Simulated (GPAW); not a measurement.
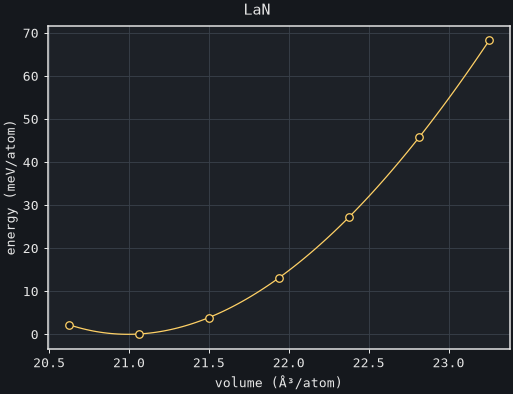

The picture above shows the energy against volume for LaN, space group P6_3mc (No. 186).

Starting cell:
```xyz
4
Lattice="4.1362 0.0000 0.0000 -2.0681 3.5821 0.0000 0.0000 0.0000 5.9226" Properties=species:S:1:pos:R:3 pbc="T T T"
La    2.0681    1.1940    2.9468
La    0.0000    2.3880    5.9081
N     2.0681    1.1940    5.4041
N     0.0000    2.3880    2.4428
```

Method: PAW DFT in plane waves, on a grid or in atomic orbitals, no spin polarisation; energies at scaled volumes of the given cell, shape and fractions fixed, counted from the fit's minimum, third-order Birch-Murnaghan fit (GPAW 26.7.0). Level: LDA.

k mesh 5×5×3; occupations Fermi–Dirac; smearing width 0.05 eV; potentials GPAW PAW data sets (gpaw data 1.2.1); wave cutoff 800 eV; program settings basis pw.

From this curve and the settings, what does the calculation give for the pressure at the same points?

The pressure falls from 1.63 GPa at volume 20.62 Å³/atom to −9.20 GPa at 23.25 Å³/atom, and changes sign near 20.93 Å³/atom.

```csv
volume (Å³/atom),pressure (GPa)
20.62,1.63
21.06,-0.67
21.50,-2.74
21.94,-4.61
22.38,-6.30
22.82,-7.83
23.25,-9.20
```

Caveats: compensation charges of f shells cut short; shape and atomic fractions are frozen while scaling, which makes layered, chain and framework solids too stiff.

Run time: the LDA equation of state behind this (4 atoms in its input) took 4.2 min of wall time on one thread of Arm Neoverse V2. The host was shared with other jobs.
